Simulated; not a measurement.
## Band extrema and thermoelectric coefficients of MgO (Periclase)

How do electrons and holes move in MgO (Periclase)? Find the band edges, their curvature and the transport coefficients against doping.

Calculated with an electronic-structure code; DFT PBEsol, scalar-relativistic, plane waves, PAW.

The experiments to compare with:

For MgO, rocksalt (bulk crystal), “Electronic structure of alkaline earth and post-transition metal oxides” (2009, arxiv:0908.1581) quotes earlier work: band gap (literature experimental gap) 7.83 eV [Literature value based on experiment; other listed experimental values range from 7.7 to …].

The database entry behind the starting cell differs from later determinations by our own check (about 0.1 % long), so it need not match the best structure at ambient conditions.

### Step 1. Starting point

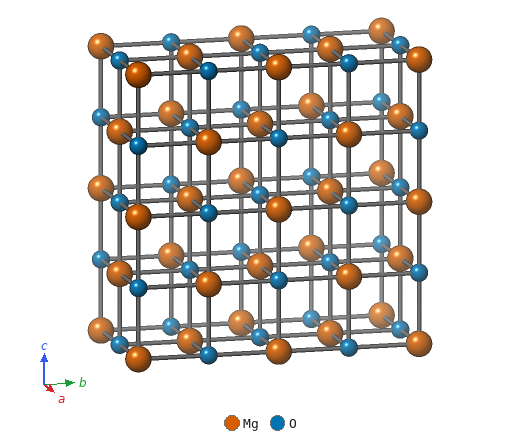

Start, viewed slightly off an axis; magnesium orange, oxygen blue. 1×2×2 cells are drawn. This picture shows the conventional cell, with its axes. Some periodic images of atoms are drawn too.

### Step 2. A first look on a coarse mesh

A coarse mesh with broad smearing shows cheaply whether there is a gap and how far the cell is from rest. The later settings follow from it.

input.yaml

```yaml
crystal:
  lattice:
    - [0.0, 2.1085, 2.1085]
    - [2.1085, 0.0, 2.1085]
    - [2.1085, 2.1085, 0.0]
  atoms:
    - { symbol: Mg, position: [0.0, 0.0, 0.0] }
    - { symbol: O, position: [0.5, 0.5, 0.5] }
kpoints:
  mp_grid: { grid: [8, 8, 8] }
hamiltonian:
  xc: pbesol
scf:
  occupations: { method: gaussian, width: 0.1 }
output:
  forces: true
  stress: true
  eigenvalues: true
```

Started as:

```console
$ dft run input.yaml --threads 16 --pin off --max-ram 61440MiB --backend cuda --events-out ev --progress --plain --runs-dir out
```

Numbers of over 12 decimals in the logs are rounded to 6 here.

The program printed:

```text
Engine: dft, aarch64-unknown-linux-gnu
Pseudopotentials: kind: paw
Pseudopotential: Mg, paw, valence charge 10, recommended cutoff 420 eV (normal), Mg.paw
Pseudopotential: O, paw, valence charge 6, recommended cutoff 420 eV (normal), O.paw
Functional definition: PBEsol
  exchange = pbesol_x
  correlation = pbesol_c
device memory: the entry about to start is reckoned to put 0.6 GiB on a device that reports 182.5 GiB free
GPU FFT provider: cuFFT
GPU libraries: cuBLAS 13.8.1, cuFFT 12.4.0, cuSOLVER 12.3.2
GPU matrix products: emulated (plane waves: as basis.precision tells), large ones in fixed point in workspaces of 1.00 GiB
Crystal: 2 atoms, lattice volume = 18.748 Å³
Basis set: ecut = 420 eV, 339 PW (Γ), exchange–correlation on 40×40×40 points (8 copies of the dense FFT grid, shifted against one another)
Bands: 12, of which v1, the nominal top of the filled ones, is band 8 counted from 1 (7 counted from 0)
Symmetry: 48 space group operations
Space group: Fm-3m (ITA 225), of the structure as read, at distance tolerance 2.7e-5 Å
k-points: 29 of 512
Non-local potential: Mg, projectors of the file, l = 0: 3, l = 1: 2, l = 2: 1
Non-local potential: O, projectors of the file, l = 0: 2, l = 1: 2, l = 2: 1
PAW form: soft (Blöchl's): semilocal exchange-correlation on the pseudo side does not see the compensation charge
PAW frozen core: Mg, regenerated for the run's functional, and the local potential with it (the file was generated under x = pbe(κ = 0.804, μ = 0.219515), c = pbe(β = 0.066725))
PAW frozen core: O, regenerated for the run's functional, and the local potential with it (the file was generated under x = pbe(κ = 0.804, μ = 0.219515), c = pbe(β = 0.066725))
PAW one-centre angular grid: Mg, 110 points (default); XC on 64 Gauss nodes
PAW one-centre angular grid: O, 110 points (default); XC on 64 Gauss nodes
Initial density: superposition of atomic densities (neutral atoms: chi_scale 0, normalization atom), corrected by the library's trained network
Initial wavefunctions: pseudopotential atomic-orbital guess
GPU buffer pool allocated for 8000 grid points (all kernels)
GPU transforms: local potential and band sums: pruned to the plane-wave sphere, on 20×20×20
Functional: x = pbesol(κ = 0.804, μ = 0.123457), c = pbesol(β = 0.046)
SCF iter   1: F=—  HF=-2475.880189 eV  |F-HF|=—  |Δ(HF+E_count)|=         —  Δρ=1.45e-2  dr2=3.13e-2  ethr=1.77e-3  ⟨swp⟩=5.0  Hψ=1966  notcnv=0
preconditioner: auto → none  [insulator: Δε(μ)=4.475 eV  Ē_g=18.253 eV  σ=0.100 eV  W_gap=1.00  n_scr=8 (ndim 8)  ℏωp=24.3 eV  f_vac=0.000  D(μ)=0.00/eV (n_scr^D=0)  ε∞_Penn≈2.8]
SCF iter   2: F=—  HF=-2475.872034 eV  |F-HF|=—  |Δ(HF+E_count)|=   8.15e-3  Δρ=4.08e-3  dr2=3.05e-3  ethr=1.95e-4  ⟨swp⟩=1.8  Hψ=611  notcnv=0
SCF iter   3: F=—  HF=-2475.871297 eV  |F-HF|=—  |Δ(HF+E_count)|=   7.37e-4  Δρ=6.59e-4  dr2=4.56e-5  ethr=1.91e-5  ⟨swp⟩=2.0  Hψ=441  notcnv=0
SCF iter   4: F=—  HF=-2475.871287 eV  |F-HF|=—  |Δ(HF+E_count)|=   1.01e-5  Δρ=1.22e-4  dr2=1.00e-6  ethr=2.85e-7  ⟨swp⟩=2.7  Hψ=551  notcnv=0
iter 5 did not close the SCF: its close was put off for the readings that it lacked (scf_convergence_deferred on its scf_iter line)
SCF iter   5: F=-2475.871286 eV  HF=-2475.871286 eV  |F-HF|=1.30e-7  |Δ(HF+E_count)|=   1.09e-6  Δρ=3.84e-5  dr2=9.94e-8  ethr=6.28e-9  ⟨swp⟩=2.1  Hψ=488  notcnv=0
SCF iter   6: F=-2475.871286 eV  HF=-2475.871286 eV  |F-HF|=1.62e-10  |Δ(HF+E_count)|=   6.93e-8  Δρ=3.50e-6  dr2=1.14e-9  ethr=6.21e-10  ⟨swp⟩=2.3  Hψ=1891  notcnv=0
SCF 1 converged in 6 iterations: F = -2475.871286 eV  dr2 = 1.14e-9
  greatest PAW one-centre occupation: 1.000 electrons in one spin orbital (limit 2), on the Mg atom at site 0 (counted from 0), in its partial waves of l = 0
SCF converged after 6 iterations
Free energy (F): -2475.871286 eV
Harris-Foulkes:  -2475.871286 eV  (|F-HF|=1.62e-10)
Internal energy: -2475.871286 eV  (E = F + TS)
E sigma→0 (E₀):  -2475.871286 eV
Fermi energy:    10.271355 eV
--- Per-component energies (eV) ---
  E_band       = -292.845655
  E_kinetic    = 254.883347
  E_local      = -1603.190500  (includes V_loc(G=0)·N_el)
  E_nonlocal   = 143.740734
  E_hartree    = 553.429190
  E_xc         = -103.880276
  E_vxc        = -133.849948  (∫ρ·V_xc dr)
  E_paw        = -433.093569  (= ΣΔE_a)
  E_vpaw       = -61.289582  (= ΣTr[D̂ρ^β])
  E_aug_tail   = 0.002515  (compensation charges beyond the density's cutoff)
  E_ewald      = -1287.856876
  E_core_change = 0.094150  (= ΣΔE_core)
  E_smearing   = -0.000000  (= −TS)
  E_closure    = 0.000000  (closes the sum)
  Σ components = -2475.871286   (vs F -2475.871286, Δ=0.00e0)
--- Forces (eV/Å), atoms counted from 1 ---
  atom   1  Mg     0.00000000    -0.00000000     0.00000000
  atom   2  O      0.00000000     0.00000000     0.00000000
  max |Σ_I F_I| component: 9.05e-26 eV/Å
--- Stress (GPa, compression-positive) ---
       -0.326375       0.000000      -0.000000
        0.000000      -0.326375      -0.000000
        0.000000       0.000000      -0.326375
  P = ⅓ Tr σ = -0.3264 GPa (-3.264 kbar)
--- Band table (eV; the first three rows and the last of 29) ---
  k-point 0: bands = [... 4 lower, -9.2064, 7.9701, 7.9701, 7.9701, 12.5702, 23.6251, 23.6251, 23.6251]
  k-point 1: bands = [... 4 lower, -9.0358, 7.0020, 7.8664, 7.8664, 13.4911, 21.9147, 23.9798, 23.9798]
  k-point 2: bands = [... 4 lower, -8.5929, 5.2857, 7.6287, 7.6287, 14.9280, 20.3712, 24.4681, 24.4681]
  k-point 28: bands = [... 4 lower, -7.5783, 4.9992, 4.9992, 6.1860, 19.4541, 19.4541, 20.0034, 23.3253]
```

Wall time 1.5 s (1 × NVIDIA GB200 with 16 threads of Arm Neoverse V2, shared host); peak memory 1 GiB; 1.9 s of CPU time.

Numbers from this step:

| Property | Result |
| --- | --- |
| free energy | -2475.8713 eV |
| pressure | -0.3264 GPa |
| energy per atom | -1237.9356 eV |
| volume per atom | 9.374 Å³ |
| VBM k | 0, 0, 0 |
| CBM k | 0, 0, 0 |
| gap on the ground-state mesh | 4.600 eV |
| direct gap on the ground-state mesh | 4.600 eV |

The cell starts near rest (-0.3 GPa), and the mesh shows a gap of 4.60 eV.

### Step 3. Relaxation

Gaps and masses hang on the geometry, which is therefore relaxed at this level first.

input.yaml, the sections that differ from step 2:

```yaml
kpoints:
  mp_grid: { grid: [10, 10, 10] }
scf:
  occupations: { method: gaussian, width: 0.02 }
relax:
  adjacent_minimum: "off"
  f_tol: 0.005
  max_steps: 80
  cell: { stress_tol: 0.05 }
# crystal, hamiltonian, output: as in step 2
```

The program printed:

```text
[...]
Crystal: 2 atoms, lattice volume = 18.748 Å³
Basis set: ecut = 420 eV, 339 PW (Γ), exchange–correlation on 40×40×40 points (8 copies of the dense FFT grid, shifted against one another)
Bands: 12, of which v1, the nominal top of the filled ones, is band 8 counted from 1 (7 counted from 0)
Symmetry: 48 space group operations
[...]
k-points: 47 of 1000
[...]
SCF iter   1: F=—  HF=-2475.880236 eV  |F-HF|=—  |Δ(HF+E_count)|=         —  Δρ=1.45e-2  dr2=3.13e-2  ethr=1.77e-3  ⟨swp⟩=5.9  Hψ=3304  notcnv=0
[...]
SCF iter   2: F=—  HF=-2475.872128 eV  |F-HF|=—  |Δ(HF+E_count)|=   8.11e-3  Δρ=4.08e-3  dr2=3.05e-3  ethr=1.95e-4  ⟨swp⟩=2.1  Hψ=1118  notcnv=0
[...]
SCF iter   6: F=-2475.871378 eV  HF=-2475.871378 eV  |F-HF|=2.66e-10  |Δ(HF+E_count)|=   6.63e-8  Δρ=3.73e-6  dr2=1.31e-9  ethr=6.25e-10  ⟨swp⟩=5.0  Hψ=2984  notcnv=0
SCF 1 converged in 6 iterations: F = -2475.871378 eV  dr2 = 1.31e-9
[...]
relax step   1: F+E_penalty+E_count = -2475.87137807 eV  Δ(F+E_penalty+E_count) = +0.000e0 eV  max|allowed force component| = 2.639e-26 eV/Å  Δτ_max = 0.0000 Å  P = -0.321 GPa  Ω = 18.748 Å³  (6 SCF iters, dr2 threshold 1.00e-7 eV, accepted)
[...]
Crystal: 2 atoms, lattice volume = 18.732 Å³
[...]
iter 1 solved again at ethr=6.97e-9 eV; its pass at ethr=3.10e-3 eV (dr2=1.12e-6 eV) is discarded
[...]
SCF iter   6: F=-2475.871469 eV  HF=-2475.871469 eV  |F-HF|=4.55e-13  |Δ(HF+E_count)|=  4.55e-13  Δρ=8.79e-9  dr2=5.62e-15  ethr=1.00e-12  ⟨swp⟩=1.0  Hψ=1316  notcnv=0
SCF 2 converged in 6 iterations: F = -2475.871469 eV  dr2 = 5.62e-15
relax step   2: F+E_penalty+E_count = -2475.87146915 eV  Δ(F+E_penalty+E_count) = -9.108e-5 eV  max|allowed force component| = 8.919e-28 eV/Å  Δτ_max = 0.0000 Å  P = -0.180 GPa  Ω = 18.732 Å³  energy of the carried Pulay correction = +6.598e-5 eV  (6 SCF iters, dr2 threshold 2.00e-7 eV, accepted)
[...]
Crystal: 2 atoms, lattice volume = 18.711 Å³
[...]
SCF iter   6: F=-2475.871565 eV  HF=-2475.871565 eV  |F-HF|=9.09e-13  |Δ(HF+E_count)|=  4.55e-13  Δρ=8.08e-9  dr2=5.20e-15  ethr=1.00e-12  ⟨swp⟩=1.0  Hψ=1318  notcnv=0
SCF 3 converged in 6 iterations: F = -2475.871565 eV  dr2 = 5.20e-15
relax step   3: F+E_penalty+E_count = -2475.87156502 eV  Δ(F+E_penalty+E_count) = -9.587e-5 eV  max|allowed force component| = 3.871e-28 eV/Å  Δτ_max = 0.0000 Å  P = +0.000 GPa  Ω = 18.711 Å³  energy of the carried Pulay correction = +1.503e-4 eV  (6 SCF iters, dr2 threshold 8.12e-8 eV, accepted)
[...]
SCF iter   8: F=-2475.871400 eV  HF=-2475.871400 eV  |F-HF|=0.00e0  |Δ(HF+E_count)|=  4.55e-13  Δρ=7.76e-11  dr2=4.02e-19  ethr=1.00e-12  ⟨swp⟩=1.9  Hψ=1474  notcnv=0
SCF 4 converged in 8 iterations: F = -2475.871400 eV  dr2 = 4.02e-19
relax step   4: F+E_penalty+E_count = -2475.87139960 eV  Δ(F+E_penalty+E_count) = +1.654e-4 eV  max|allowed force component| = 2.630e-29 eV/Å  Δτ_max = 0.0000 Å  P = -0.016 GPa  Ω = 18.711 Å³  stress off target by 1.62e-2 GPa  SCF on the basis re-selected at this cell (its energy is not comparable with the rows above)  (8 SCF iters)
basis re-selected at this cell: Δ(F+E_penalty+E_count) = +1.654e-4 eV, ΔP = -0.016 GPa vs the last step (what re-selecting the basis moved, of the pressure what is left beyond the Pulay correction that the steps carried, after the strain that the cell walked since its last selection, with what the two solves' SCF thresholds leave and, on support functions, any second-order correction that the steps lacked; it is no m [...]
SCF converged after 8 iterations
Free energy (F): -2475.871400 eV
[...]
Internal energy: -2475.871400 eV  (E = F + TS)
E sigma→0 (E₀):  -2475.871400 eV
Fermi energy:    10.303679 eV
[...]
--- Stress (GPa, compression-positive) ---
       -0.016248      -0.000000      -0.000000
       -0.000000      -0.016248      -0.000000
       -0.000000      -0.000000      -0.016248
  P = ⅓ Tr σ = -0.0162 GPa (-0.162 kbar)
--- Band table (eV; the first three rows and the last of 47) ---
  k-point 0: bands = [... 4 lower, -9.1923, 7.9942, 7.9942, 7.9942, 12.6131, 23.6601, 23.6601, 23.6601]
  k-point 1: bands = [... 4 lower, -9.0814, 7.3319, 7.9262, 7.9262, 13.2474, 22.3825, 23.8982, 23.8982]
  k-point 2: bands = [... 4 lower, -8.7767, 5.9978, 7.7541, 7.7541, 14.4410, 20.8648, 24.3786, 24.3786]
  k-point 46: bands = [... 4 lower, -7.5644, 4.6328, 5.4450, 6.2461, 18.8458, 19.7253, 20.0335, 23.7838]
--- Relaxed structure (3 steps of the walk, 3 accepted, 1 SCFs on fresh bases) ---
  F+E_penalty+E_count = -2475.87139960 eV   max|allowed force component| = 2.630e-29 eV/Å   (the final SCF, on the basis selected at the relaxed cell)
  cell:  # Å, volume = 18.7113 Å³
    - [0, 2.107129, 2.107129]
    - [2.107129, 0, 2.107129]
    - [2.107129, 2.107129, 0]
  atoms:
    - { symbol: Mg, position: [0, 0, 0] }
    - { symbol: O, position: [0.500000, 0.500000, 0.500000] }
```

Elapsed: 2.4 s, on 1 × NVIDIA GB200 with 16 threads; peak memory 1.1 GiB.

Little changed from the start: no atom moved by 0.005 Å and no cell edge by 0.1 %.

This step gave:

- free energy: -2475.8714 eV
- pressure: -0.01625 GPa
- energy per atom: -1237.9357 eV
- volume per atom: 9.356 Å³
- gap on the ground-state mesh: 4.619 eV
- direct gap on the ground-state mesh: 4.619 eV

### Step 4. Tighter thresholds

The runs that follow take small differences, which need a base closer to rest than an ordinary relaxation gives.

input.yaml, the sections that differ from step 3:

```yaml
crystal:
  lattice:
    - [0.0, 2.1071293803, 2.1071293803]
    - [2.1071293803, 0.0, 2.1071293803]
    - [2.1071293803, 2.1071293803, 0.0]
  atoms:
    - { symbol: Mg, position: [0.0, 0.0, 0.0] }
    - { symbol: O, position: [0.5, 0.5, 0.5] }
scf:
  occupations: { method: fixed }
relax:
  adjacent_minimum: "off"
  f_tol: 0.001
  max_steps: 60
  cell: { stress_tol: 0.01 }
# kpoints, hamiltonian, output: as in step 3
```

The program printed:

```text
[...]
GPU FFT provider: cuFFT
GPU libraries: cuBLAS 13.8.1, cuFFT 12.4.0, cuSOLVER 12.3.2
[...]
Crystal: 2 atoms, lattice volume = 18.711 Å³
Basis set: ecut = 420 eV, 339 PW (Γ), exchange–correlation on 40×40×40 points (8 copies of the dense FFT grid, shifted against one another)
[...]
k-point 46: bands = [... 4 lower, -7.5640, 4.6332, 5.4455, 6.2466, 18.8465, 19.7264, 20.0344, 23.7850]
--- Relaxed structure (2 steps of the walk, 2 accepted, 1 SCFs on fresh bases) ---
[...]
cell:  # Å, volume = 18.7105 Å³
    - [0, 2.107099, 2.107099]
    - [2.107099, 0, 2.107099]
    - [2.107099, 2.107099, 0]
  atoms:
    - { symbol: Mg, position: [0, 0, 0] }
    - { symbol: O, position: [0.5, 0.5, 0.5] }
[key lines of the parts left out:]
SCF converged after 6 iterations
Free energy (F): -2475.871403 eV
Fermi energy:    7.994726 eV
P = ⅓ Tr σ = -0.0094 GPa (-0.094 kbar)
```

It took 1.9 s on 1 × NVIDIA GB200 with 16 threads; peak memory 0.98 GiB.

Little changed from the start: no atom moved by 0.005 Å and no cell edge by 0.1 %.

This step gave:

| Quantity | Value |
| --- | --- |
| pressure | -0.009412 GPa |
| volume per atom | 9.355 Å³ |

### Step 5. Bands over the whole zone

Transport needs the bands over the whole zone. They are solved at fixed density on 20×20×20 points, with empty bands.

input.yaml

```yaml
crystal:
  lattice:
    - [0.0, 2.1070990696, 2.1070990696]
    - [2.1070990696, 0.0, 2.1070990696]
    - [2.1070990696, 2.1070990696, 0.0]
  atoms:
    - { symbol: Mg, position: [0.0, 0.0, 0.0] }
    - { symbol: O, position: [0.5, 0.5, 0.5] }
kpoints:
  mp_grid: { grid: [10, 10, 10] }
  band_path:
    path:
      - [[0.0, 0.0, 0.0], [0.5, 0.0, 0.5], [0.5, 0.25, 0.75], [0.375, 0.375, 0.75], [0.0, 0.0, 0.0], [0.5, 0.5, 0.5], [0.625, 0.25, 0.625], [0.5, 0.25, 0.75], [0.5, 0.5, 0.5], [0.375, 0.375, 0.75]]
      - [[0.625, 0.25, 0.625], [0.5, 0.0, 0.5]]
    npoints: 8
hamiltonian:
  xc: pbesol
scf:
  occupations: { method: gaussian, width: 0.01 }
  n_extra_bands: 8
output:
  eigenvalues: true
  boltztrap: { nscf_kmesh: [20, 20, 20] }
checkpoint:
  read: start.run
  write: ck
  compress: false
  write_wavefunctions: false
  write_every: 100000
```

The program printed:

```text
Warning: checkpoint.read: basis.xc_grid differs: saved 2, current 1 (points along each axis for each point of the dense box; where the key is left out runs that use forces, runs that use the stress, dielectric runs by a finite field, finite-displacement phonons, runs of phonons.displacement_patterns under a GGA or a meta-GGA, phonons by method: dfpt, dielectric runs by the response, runs on support functions, runs on [...]
[...]
GPU FFT provider: cuFFT
GPU libraries: cuBLAS 13.8.1, cuFFT 12.4.0, cuSOLVER 12.3.2
[...]
Crystal: 2 atoms, lattice volume = 18.710 Å³
Basis set: ecut = 420 eV, 339 PW (Γ)
Bands: 16, of which v1, the nominal top of the filled ones, is band 8 counted from 1 (7 counted from 0)
Symmetry: 48 space group operations
[...]
k-points: 47 of 1000
[...]
GPU buffer pool allocated for 8000 grid points (all kernels)
[...]
SCF iter   1: F=—  HF=-2475.871428 eV  |F-HF|=—  |Δ(HF+E_count)|=         —  Δρ=2.47e-6  dr2=3.21e-10  ethr=3.71e-8  ⟨swp⟩=3.1  Hψ=6158  notcnv=0
eigensolver tolerance schedule: the retry pair's looser diagonalisation over-reported the residual by 18459.13 of it (diagonalisation noise at 0.28 of the residual, at the tolerance the schedule requests for it); recorded, not acted on — ethr = c·dr2/N_el stays at c = 1.0e-1
[...]
SCF iter   6: F=-2475.871428 eV  HF=-2475.871428 eV  |F-HF|=0.00e0  |Δ(HF+E_count)|=    0.00e0  Δρ=6.02e-10  dr2=4.96e-17  ethr=1.00e-12  ⟨swp⟩=1.0  Hψ=1692  notcnv=0
SCF 1 converged in 6 iterations: F = -2475.871428 eV  dr2 = 4.96e-17
[...]
NSCF: frozen V_eff on 82 k-points, pencils in batches of 32, up to order 72
[...]
SCF converged after 6 iterations
Free energy (F): -2475.871428 eV
[...]
Internal energy: -2475.871428 eV  (E = F + TS)
E sigma→0 (E₀):  -2475.871428 eV
Fermi energy:    10.304418 eV
[...]
--- Band table (eV; the first three rows and the last of 47) ---
  k-point 0: bands = [... 4 lower, -9.1920, 7.9947, 7.9947, 7.9947, 12.6141, 23.6610, 23.6610, 23.6610, ... 4 higher]
  k-point 1: bands = [... 4 lower, -9.0811, 7.3324, 7.9268, 7.9268, 13.2484, 22.3834, 23.8991, 23.8991, ... 4 higher]
  k-point 2: bands = [... 4 lower, -8.7764, 5.9982, 7.7546, 7.7546, 14.4420, 20.8657, 24.3796, 24.3796, ... 4 higher]
  k-point 46: bands = [... 4 lower, -7.5640, 4.6332, 5.4454, 6.2466, 18.8466, 19.7264, 20.0344, 23.7850, ... 4 higher]
```

Run time: 1.6 s. Hardware: 1 × NVIDIA GB200 with 16 threads; peak memory 1 GiB; 2.6 s of CPU time.

Electronic bands along the path, in eV, zero at the Fermi level of the run; v1 is the highest filled band, c1 the lowest empty one:

| point | v3 | v2 | v1 | c1 |
| --- | --- | --- | --- | --- |
| Γ | -2.31 | -2.31 | -2.31 | 2.31 |
| X | -6.42 | -3.67 | -3.67 | 6.64 |
| W | -5.29 | -5.29 | -4.10 | 9.19 |
| K | -5.83 | -5.04 | -3.46 | 7.63 |
| Γ | -2.31 | -2.31 | -2.31 | 2.31 |
| L | -6.97 | -2.97 | -2.97 | 5.43 |
| U | -5.83 | -5.04 | -3.46 | 7.63 |
| W | -5.29 | -5.29 | -4.10 | 9.19 |
| L | -6.97 | -2.97 | -2.97 | 5.43 |
| K | -5.83 | -5.04 | -3.46 | 7.63 |
| jump to U | -5.83 | -5.04 | -3.46 | 7.63 |
| X | -6.42 | -3.67 | -3.67 | 6.64 |

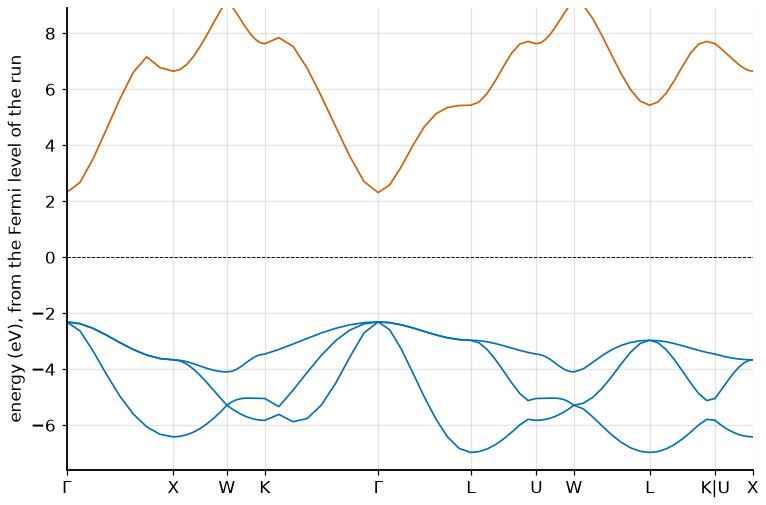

Electronic bands along the path; lines of filled and empty bands in two colours.

The path shows a direct gap of 4.62 eV (valence top at Γ, conduction bottom at Γ).

(Part 1 of 2 ends here.)

[Launcher and loader lines and one remark on files are left out of these logs.]

[Logs are printed without paths, hosts, clocks, repeated set-up lines and the standing remarks that a program may print on its own settings, such as how far it seeks lower states.]

[Hosts, paths, dates, database ids (printed as entryN), source tags and the programs' standing remarks are cut or masked in the printed files.]
